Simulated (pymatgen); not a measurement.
# Diffraction lines of BaO

BaO (space group Fm3̄m, No. 225); a = 5.500 Å. What is shown is a simulation from the crystal structure: Cu Kα radiation (1.5418 Å), from 10° to 150°, kinematic theory, the atoms at rest. Lines under 0.5 % of the strongest are left out.

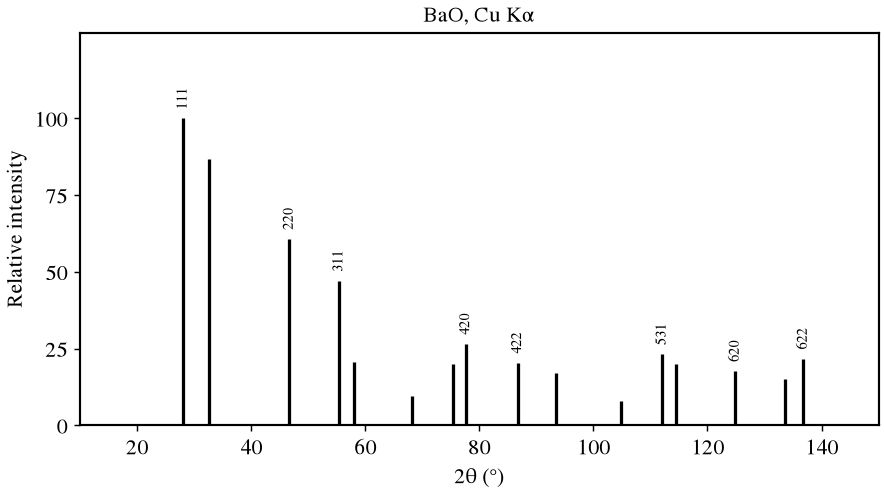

The strongest line is (111) at 2θ = 28.10°, which by Bragg's law belongs to a spacing of 3.175 Å. The next strongest, (200) at 32.56°, reaches 87 % of it. Mixed indices such as (100) or (110) don't occur, because the cell is face-centred. In a cubic cell a = d√(h² + k² + l²); (331) at 75.32° has d = 1.2618 Å and so gives a = 1.2618 × √19 = 5.500 Å. Beyond 94° no line exceeds 24 %; atomic scattering factors for X-rays fall with angle.

Measured cost: 3.4 s on 1 thread of Arm Neoverse N1, shared host (pymatgen, X-ray powder pattern, BaO).
